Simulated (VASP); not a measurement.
# Na2Sc with vdW-DF-cx: from relaxation to properties, part 3 of 4

What structure does Na2Sc take at this level, and what are its properties? The cell is invented: other elements were put on sites of a known structure type. It may not be a known or stable phase.

VASP 6.6.1; vdW-DF-cx; plane waves and PAW (Na_pv, Sc_sv); invented cell.

Still holding for the runs below: This run has no spin polarisation. Its electron count is odd, so without a moment it is a metal by construction. The k-mesh is coarse for a metal.

So far. Step 4 (Full relaxation (vdW-DF-cx)): It ends with a largest force of 0.001 eV/Å and a pressure of 0.01 GPa. Step 5 (Single point with fields (vdW-DF-cx)): In this run the pressure is 0.05 GPa, small enough to go on.

## Step 6: Band structure (vdW-DF-cx)

Levels along the symmetry lines show where the bands peak and cross; KPOINTS_OPT computes them in the converged potential.

INCAR reads:

```
SYSTEM = Na2Sc
PREC = Accurate
ENCUT = 400
EDIFF = 1E-06
NELM = 100
ISMEAR = -1
SIGMA = 0.05
LREAL = .FALSE.
ALGO = Normal
GGA = CX
AGGAC = 0
LUSE_VDW = .TRUE.
LASPH = .TRUE.
NBANDS = 25
LORBIT = 11
LWAVE = .FALSE.
LCHARG = .FALSE.
```

POSCAR reads:

```
Na2Sc
1.0
    5.6894737600      0.0000000000      0.0000000000
   -2.8447368800      4.9272288100      0.0000000000
    0.0000000000      0.0000000000      3.2015676900
Na Sc
2 1
Direct
    0.3333333330      0.6666666670      0.5000000000
    0.6666666670      0.3333333330      0.5000000000
    0.0000000000      0.0000000000      0.0000000000
```

KPOINTS reads:

```
Automatic mesh
0
Gamma
4 4 6
0 0 0
```

KPOINTS_OPT reads:

```
Line mode
16
Line-mode
Reciprocal
  0.00000000   0.00000000   0.00000000 GAMMA
  0.50000000   0.00000000   0.00000000 M

  0.50000000   0.00000000   0.00000000 M
  0.33333333   0.33333333   0.00000000 K

  0.33333333   0.33333333   0.00000000 K
  0.00000000   0.00000000   0.00000000 GAMMA

  0.00000000   0.00000000   0.00000000 GAMMA
  0.00000000   0.00000000   0.50000000 A

  0.00000000   0.00000000   0.50000000 A
  0.50000000   0.00000000   0.50000000 L

  0.50000000   0.00000000   0.50000000 L
  0.33333333   0.33333333   0.50000000 H

  0.33333333   0.33333333   0.50000000 H
  0.00000000   0.00000000   0.50000000 A

  0.50000000   0.00000000   0.50000000 L
  0.50000000   0.00000000   0.00000000 M

  0.33333333   0.33333333   0.00000000 K
  0.33333333   0.33333333   0.50000000 H
```

Potentials, in the order of the species: Na_pv and Sc_sv (PBE family, release 64).

The run is started by

```console
mpirun -np 1 vasp_std
```

Log:

```text
[... set-up lines as in an earlier step ...]
 entering main loop
       N       E                     dE             d eps       ncg     rms          rms(c)
DAV:   1     0.228913612996E+03    0.22891E+03   -0.10461E+04   808   0.840E+02
DAV:   2     0.937402241409E+01   -0.21954E+03   -0.21487E+03   800   0.319E+02
DAV:   3    -0.133275836965E+01   -0.10707E+02   -0.10612E+02  1023   0.834E+01
DAV:   4    -0.162144281627E+01   -0.28868E+00   -0.28850E+00   928   0.155E+01
DAV:   5    -0.163445538355E+01   -0.13013E-01   -0.13012E-01  1208   0.342E+00    0.497E+00
DAV:   6    -0.742416667410E+00    0.89204E+00   -0.36606E+00  1105   0.105E+01    0.198E+00
DAV:   7    -0.636098455168E+00    0.10632E+00   -0.39271E-01  1241   0.355E+00    0.868E-01
DAV:   8    -0.613038826298E+00    0.23060E-01   -0.99658E-02  1110   0.201E+00    0.384E-01
DAV:   9    -0.611398155232E+00    0.16407E-02   -0.11792E-02  1228   0.924E-01    0.136E-01
DAV:  10    -0.611464462378E+00   -0.66307E-04   -0.11076E-03  1220   0.240E-01    0.247E-02
DAV:  11    -0.611484921272E+00   -0.20459E-04   -0.58296E-05   924   0.370E-02    0.892E-03
DAV:  12    -0.611484942782E+00   -0.21510E-07   -0.80416E-06  1189   0.246E-02
   1 F= -.61148494E+00 E0= -.59460512E+00  d E =-.337597E-01
 Start KPOINTS_OPT (optional k-point list driver)
k-point batch [1-16\144]
       N       E                     dE             ncg
DAV:   1    -0.492310107272E+04   -0.78191E+04      800
DAV:   2    -0.842947780510E+04   -0.35064E+04      808
DAV:   3    -0.859328195731E+04   -0.16380E+03     1017
DAV:   4    -0.859734447446E+04   -0.40625E+01      896
DAV:   5    -0.859752649290E+04   -0.18202E+00     1127
DAV:   6    -0.859753276255E+04   -0.62696E-02      976
DAV:   7    -0.859753288042E+04   -0.11788E-03     1200
DAV:   8    -0.859753288159E+04   -0.11659E-05      700
DAV:   9    -0.859753288171E+04   -0.12187E-06      655
[...]
k-point batch [129-144\144]
       N       E                     dE             ncg
DAV:   1    -0.498621141018E+04   -0.14756E+05      808
DAV:   2    -0.836782971779E+04   -0.33816E+04      800
DAV:   3    -0.853289646195E+04   -0.16507E+03      963
DAV:   4    -0.853713341439E+04   -0.42370E+01      950
DAV:   5    -0.853732297018E+04   -0.18956E+00     1080
DAV:   6    -0.853732912728E+04   -0.61571E-02     1030
DAV:   7    -0.853732927293E+04   -0.14565E-03     1119
DAV:   8    -0.853732927617E+04   -0.32362E-05      750
DAV:   9    -0.853732927629E+04   -0.12791E-06      589
```

It took 5.7 min on 1 MPI rank of AMD EPYC 7R43, shared host; peak memory 0.37 GiB.

Parts of OUTCAR (step 6):

```text
   k-points           NKPTS =     16   k-points in BZ     NKDIM =     16   number of bands    NBANDS=     25

   NELECT =      25.0000    total number of electrons

 E-fermi :   1.4826

 k-point     1 :       0.0000    0.0000    0.0000
  band No.  band energies     occupation
    ...
     10     -22.7357      2.00000
     11      -2.6007      2.00000
     12       1.1819      1.99512
     13       1.5162      0.67625
     14       1.5162      0.67621
     15       3.0523      0.00000
     16       3.0523      0.00000
     17       3.6434      0.00000
     18       3.6434      0.00000
     19       5.2048      0.00000
    ...

Total vdW correction in eV:      5.7921136

  Total        0.0394742      0.0394742      0.0187212      0.0000000      0.0000000      0.0000000
  in kB        0.7046706      0.7046706      0.3341994      0.0000000      0.0000000      0.0000000
  external PRESSURE =       0.5811802 kB  Pullay stress =       0.0000000 kB

 POSITION                                       TOTAL-FORCE (eV/Angst)
 -----------------------------------------------------------------------------------
     -0.00000      3.28482      1.60078         0.000000      0.000000     -0.000000
      2.84474      1.64241      1.60078        -0.000000      0.000000      0.000000
      0.00000      0.00000      0.00000        -0.000000      0.000000      0.000000
 -----------------------------------------------------------------------------------
    total drift:                               -0.000000      0.000000      0.000000

  FREE ENERGIE OF THE ION-ELECTRON SYSTEM (eV)
  ---------------------------------------------------
  free  energy   TOTEN  =        -0.6114849428 eV

  energy  without entropy=       -0.5777252873  energy(sigma->0) =       -0.59460512

Total vdW correction in eV:      5.7920422

[... 7 parts as in an earlier step ...]

[... 9 further parts left out ...]
```

This step gave:

| Item | Value |
| --- | --- |
| bands | 25 |
| pressure | 0.05812 GPa |

Electronic bands along the path, in eV, zero at the Fermi level; # counts the bands kept:

```csv
point,#1,#2,#3,#4,#5,#6,#7
Γ,-4.08,-0.30,0.03,0.03,1.57,1.57,2.16
M,-2.84,-2.12,-0.49,0.39,0.59,0.78,2.14
K,-2.53,-1.71,-1.71,0.30,0.85,0.85,2.14
Γ,-4.08,-0.30,0.03,0.03,1.57,1.57,2.16
A,-0.79,-0.19,0.02,0.02,0.99,0.99,3.58
L,-0.50,-0.07,0.25,0.85,1.10,1.23,1.30
H,-0.33,-0.33,0.78,0.85,0.85,1.06,2.07
A,-0.79,-0.19,0.02,0.02,0.99,0.99,3.58
jump to L,-0.50,-0.07,0.25,0.85,1.10,1.23,1.30
M,-2.84,-2.12,-0.49,0.39,0.59,0.78,2.14
jump to K,-2.53,-1.71,-1.71,0.30,0.85,0.85,2.14
H,-0.33,-0.33,0.78,0.85,0.85,1.06,2.07
```

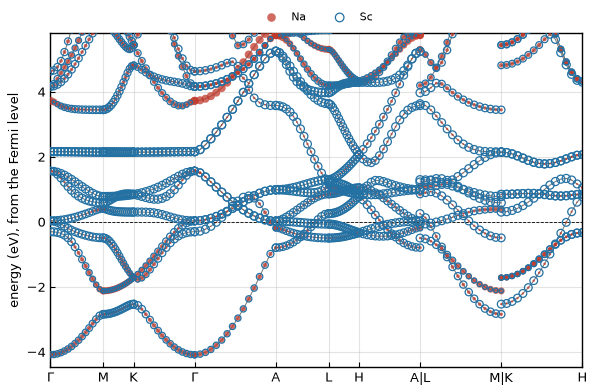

Electronic bands along the path; dots are coloured as in the legend, and their area grows with the weight.

There is no gap at this level.

Of the bands kept, 2 cross the Fermi level on this path.

## Step 7: Total and projected DOS (vdW-DF-cx)

A density of states needs more k-points than a total energy; ISMEAR = -5 takes tetrahedra, and LORBIT projects the states on the PAW spheres. The mesh is finer than in the run before.

INCAR: that of step 6 with these lines changed.

```diff
@@ -5,3 +5,3 @@
 NELM = 100
-ISMEAR = -1
+ISMEAR = -5
 SIGMA = 0.05
@@ -17 +17,2 @@
 LCHARG = .FALSE.
+NEDOS = 2001
```

POSCAR is that of step 6.

KPOINTS reads:

```
Automatic mesh
0
Gamma
6 6 9
0 0 0
```

The run is started by

```console
mpirun -np 1 vasp_std
```

Log:

```text
[... set-up lines as in an earlier step ...]
 entering main loop
       N       E                     dE             d eps       ncg     rms          rms(c)
DAV:   1     0.225393314929E+03    0.22539E+03   -0.10397E+04  1750   0.848E+02
DAV:   2     0.933152085792E+01   -0.21606E+03   -0.21201E+03  1750   0.317E+02
DAV:   3    -0.135392649624E+01   -0.10685E+02   -0.10602E+02  2202   0.838E+01
DAV:   4    -0.164241653322E+01   -0.28849E+00   -0.28847E+00  2139   0.155E+01
DAV:   5    -0.165542458097E+01   -0.13008E-01   -0.13009E-01  2498   0.347E+00    0.496E+00
DAV:   6    -0.706610407380E+00    0.94881E+00   -0.37981E+00  2406   0.105E+01    0.198E+00
DAV:   7    -0.613976671893E+00    0.92634E-01   -0.48690E-01  2709   0.356E+00    0.885E-01
DAV:   8    -0.598931909987E+00    0.15045E-01   -0.13754E-01  2412   0.239E+00    0.644E-01
DAV:   9    -0.592074734232E+00    0.68572E-02   -0.76187E-02  2394   0.166E+00    0.358E-01
DAV:  10    -0.590327893807E+00    0.17468E-02   -0.18205E-02  2381   0.653E-01    0.602E-02
DAV:  11    -0.590411084193E+00   -0.83190E-04   -0.28959E-04  2231   0.855E-02    0.590E-02
DAV:  12    -0.590326444009E+00    0.84640E-04   -0.17110E-04  2410   0.569E-02    0.173E-02
DAV:  13    -0.590328378434E+00   -0.19344E-05   -0.71105E-06  1644   0.137E-02    0.162E-02
DAV:  14    -0.590312963297E+00    0.15415E-04   -0.16383E-05  2369   0.233E-02    0.198E-03
DAV:  15    -0.590312559792E+00    0.40350E-06   -0.78918E-07  1229   0.407E-03
   1 F= -.59031256E+00 E0= -.59031256E+00  d E =0.000000E+00
 -----------------------------------------------------------------------------
|                                                                             |
|           W    W    AA    RRRRR   N    N  II  N    N   GGGG   !!!           |
|           W    W   A  A   R    R  NN   N  II  NN   N  G    G  !!!           |
|           W    W  A    A  R    R  N N  N  II  N N  N  G       !!!           |
|           W WW W  AAAAAA  RRRRR   N  N N  II  N  N N  G  GGG   !            |
|           WW  WW  A    A  R   R   N   NN  II  N   NN  G    G                |
|           W    W  A    A  R    R  N    N  II  N    N   GGGG   !!!           |
|                                                                             |
|     Tetrahedron method does not include variations of the Fermi             |
|     occupations, so forces and stress will be inaccurate. We suggest        |
|     using a different smearing scheme ISMEAR = 1 or 2 for metals in         |
|     relaxations.                                                            |
|                                                                             |
 -----------------------------------------------------------------------------
```

The job ended after 3.6 min (1 MPI rank; peak memory 0.39 GiB).

Parts of OUTCAR (step 7):

```text
   k-points           NKPTS =     35   k-points in BZ     NKDIM =     35   number of bands    NBANDS=     25

   NELECT =      25.0000    total number of electrons

 E-fermi :   1.4407

 k-point     1 :       0.0000    0.0000    0.0000
  band No.  band energies     occupation
    ...
      9     -22.7226      2.00000
     10     -22.7226      2.00000
     11      -2.6059      2.00000
     12       1.1477      2.00000
     13       1.5048      0.86225
     14       1.5048      0.00000
     15       3.0450      0.00000
     16       3.0450      0.00000
     17       3.6156      0.00000
     18       3.6156      0.00000
    ...

Total vdW correction in eV:      5.7905712

  Total        0.0890774      0.0890774     -0.1800872      0.0000000      0.0000000      0.0000000
  in kB        1.5901596      1.5901596     -3.2148148      0.0000000      0.0000000      0.0000000
  external PRESSURE =      -0.0114985 kB  Pullay stress =       0.0000000 kB

 POSITION                                       TOTAL-FORCE (eV/Angst)
 -----------------------------------------------------------------------------------
     -0.00000      3.28482      1.60078        -0.000000      0.000000      0.000000
      2.84474      1.64241      1.60078         0.000000      0.000000      0.000000
      0.00000      0.00000      0.00000         0.000000      0.000000      0.000000
 -----------------------------------------------------------------------------------
    total drift:                               -0.000000      0.000000      0.000000

  FREE ENERGIE OF THE ION-ELECTRON SYSTEM (eV)
  ---------------------------------------------------
  free  energy   TOTEN  =        -0.5903125598 eV

  energy  without entropy=       -0.5903125598  energy(sigma->0) =       -0.59031256

Total vdW correction in eV:      5.7905622

[... 6 parts as in an earlier step ...]

[... 10 further parts left out ...]
```

The DOS at the Fermi level is high for the number of transition-metal atoms. It is one value on this mesh and may be a narrow spike; if it stands, a magnetic instability is possible, which a run without spin can't show. With tetrahedra the forces and stress of a metal are not exact derivatives of the energy.

Numbers from this step:

| Quantity | Value |
| --- | --- |
| SCF cycles | 15 |
| irreducible k-points | 35 |
| free energy (TOTEN) | -0.5903 eV |
| Fermi energy | 1.441 eV |
| pressure | -0.001150 GPa |
| DOS at the Fermi level | 6.214 states/eV/cell |

The density of states has structure finer than the step of the table below, so its rows give means over 1 eV, whole bins alone (the curve runs from -12.0 to 4.16 eV). Peaks (eV: height): total 0.0: 6.76, 0.4: 4.86, 0.9: 17.4, 2.2: 8.24; Sc d 0.0: 3.14, 0.9: 10.4, 2.2: 6.45.

States under -12.0 eV and over 4.2 eV are left out. Table of density of states by energy, zero at the Fermi level; means over each step; values in states/eV/cell:

```csv
energy (eV),total,Sc d
-5,0,0
-4,0.123,3.9e-4
-3,0.686,0.00824
-2,0.768,0.0253
-1,1.79,0.315
0,3.57,1.51
1,5.24,3.01
2,2.69,1.78
3,1.01,0.363
```

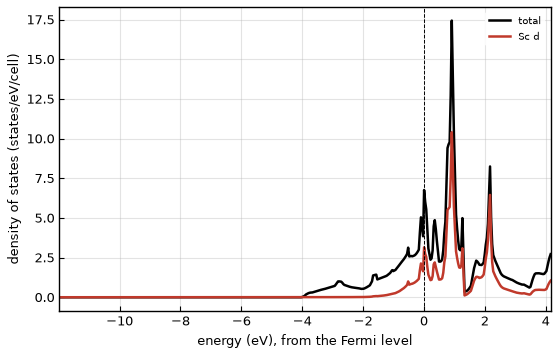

Density of states, plotted against energy.

The finer mesh and the other smearing move the Fermi level by -0.04 eV from the 4×4×6 run, a small shift, which tests the Fermi level alone.

## Step 8: Core levels (vdW-DF-cx)

Core levels shift with the potential at each site, so they tell like atoms on unlike sites apart.

INCAR reads:

```
SYSTEM = Na2Sc
PREC = Accurate
ENCUT = 400
EDIFF = 1E-06
NELM = 100
ISMEAR = -1
SIGMA = 0.05
LREAL = .FALSE.
ALGO = Normal
GGA = CX
AGGAC = 0
LUSE_VDW = .TRUE.
LASPH = .TRUE.
NBANDS = 18
LORBIT = 11
LWAVE = .FALSE.
LCHARG = .FALSE.
ICORELEVEL = 1
```

POSCAR is that of step 7.

KPOINTS reads:

```
Automatic mesh
0
Gamma
4 4 6
0 0 0
```

The run is started by

```console
mpirun -np 1 vasp_std
```

Log:

```text
[... set-up lines as in an earlier step ...]
 entering main loop
       N       E                     dE             d eps       ncg     rms          rms(c)
[... 12 cycles as in an earlier step ...]
   1 F= -.61148474E+00 E0= -.59460766E+00  d E =-.337542E-01
```

The job ended after 1.7 min (1 MPI rank; peak memory 0.38 GiB).

From OUTCAR (step 8):

```text
   NELECT =      25.0000    total number of electrons

 the core state eigenenergies are
   1-  1s  -1027.3588  2s    -50.5867
   2-  1s  -1027.3588  2s    -50.5867
   3-  1s  -4390.7239  2s   -467.9737  2p   -381.9014

 E-fermi :   1.4830

Total vdW correction in eV:      5.7920425

Total vdW correction in eV:      5.7920320

[... 19 parts as in an earlier step ...]

[... 2 further parts left out ...]
```

These are scalar-relativistic Kohn-Sham levels of the ground state, with no core hole, so they are not binding energies.

Numbers from this step:

| Property | Result |
| --- | --- |
| SCF cycles | 12 |
| bands | 18 |
| irreducible k-points | 16 |
| free energy (TOTEN) | -0.6115 eV |
| Fermi energy | 1.483 eV |
| pressure | 0.05243 GPa |

Kohn-Sham core levels. Core levels, by row:

```csv
atom,shell,level below the Fermi level (eV)
Na1,1s,1029
Na1,2s,52.07
Na2,1s,1029
Na2,2s,52.07
Sc3,1s,4392
Sc3,2s,469.5
Sc3,2p,383.4
```

Atoms of one element give levels within 0.1 eV of each other.

[end of part 3 of 4]

[Lines on the potential files, build, host, timing and source positions are cut from VASP's logs without a mark.]

[Logs are printed without paths, hosts, clocks, repeated set-up lines and the standing remarks that a program may print on its own settings, such as how far it seeks lower states.]

[Hosts, paths, dates, database ids (printed as entryN), source tags and the programs' standing remarks are cut or masked in the printed files.]

[A measured line is paired with the nearest computed mode of its activity, which favours agreement.]

[In band tables of VASP the shares of atoms and orbitals are scaled to a sum of 1 inside the atoms' spheres.]
